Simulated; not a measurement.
# Charge states of H_i in SiC

An H interstitial, placed at a bond centre next to C (H_i) in SiC (P6₃mc), in a supercell of 108 atoms. The total energies were computed with r²SCAN. Formation energies are given with chemical potentials of the pure elements. Each straight piece belongs to one charge state, whose charge is the slope; dots mark the transition levels.

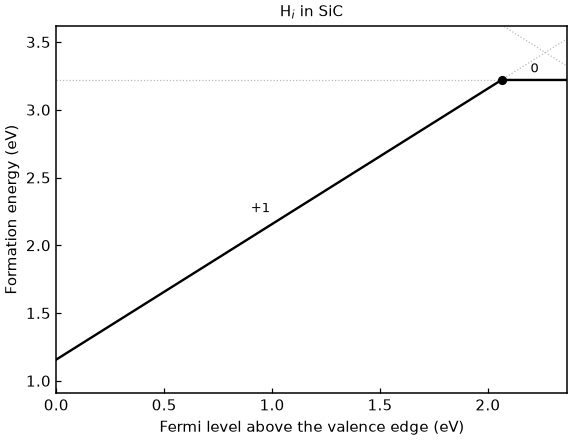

## Questions

1. Which charge state is the lowest with the Fermi level 1.9 eV above the valence edge, and what does the defect cost there?
2. Where is the level ε(+1/0)?

## Answers

1. +1, at 3.06 eV.
2. 2.06 eV above the valence edge, which is 0.31 eV below the conduction edge.

Charge states from +1 to −1 were run. Only this site was run; in some charge states another one may be lower. The corrections for finite cell size reach 0.20 eV. The gap is 2.37 eV in r²SCAN, as a rule still less than the measured one. The chemical potential of H is that of the pure element; where a compound with the host's elements holds it more firmly, the true limit is lower, which raises all these energies alike and leaves the levels alone.

Wall times in the study that this comes from, which may hold more runs than are used here, all on 8 threads of Arm Neoverse V1, shared host:

| run | level | formula | atoms | charge | k-mesh | cutoff | runs | wall time |
| --- | --- | --- | --- | --- | --- | --- | --- | --- |
| relaxation of atoms | r2SCAN | Si54HC54 | 109 | -1 | 1×1×1 | 500 eV | 1 | 2.9 min |
| relaxation of atoms | r2SCAN, spin-polarised | Si54HC54 | 109 | 0 | 1×1×1 | 500 eV | 1 | 6.1 min |
| relaxation of atoms | r2SCAN | Si54HC54 | 109 | +1 | 1×1×1 | 500 eV | 1 | 5.4 min |
| relaxation of atoms | r2SCAN, spin-polarised | Si54HC54 | 109 | -1 | 1×1×1 | 500 eV | 1 | 6.7 min |
| relaxation of atoms and bands | r2SCAN | SiC | 12 | 0 | 3×3×1 | 500 eV | 1 | 34 s |
| SCF, from a saved state | r2SCAN | Si54HC54 | 109 | -1 | 2×2×2 | 500 eV | 1 | 1.9 min |
| SCF, from a saved state | r2SCAN, spin-polarised | Si54HC54 | 109 | 0 | 2×2×2 | 500 eV | 3 | 4.3 to 5.6 min each |
| SCF and fields at the nuclei, from a saved state | r2SCAN, spin-polarised | Si54HC54 | 109 | 0 | 2×2×2 | 500 eV | 1 | 4.6 min |
| SCF, from a saved state | r2SCAN | Si54HC54 | 109 | +1 | 2×2×2 | 500 eV | 1 | 1.9 min |
| SCF and fields at the nuclei, from a saved state | r2SCAN, spin-polarised | Si54HC54 | 109 | -1 | 2×2×2 | 500 eV | 1 | 4.9 min |
| SCF and bands | r2SCAN | SiC | 12 | 0 | 6×6×2 | 500 eV | 1 | 38 s |
| place-levels (post-processing) | r2SCAN | Si54HC54 | 109 | 0 | – | – | 1 | 0.66 s |

Each time is that of one step. Some steps read the files of earlier runs, which need not all be listed here.
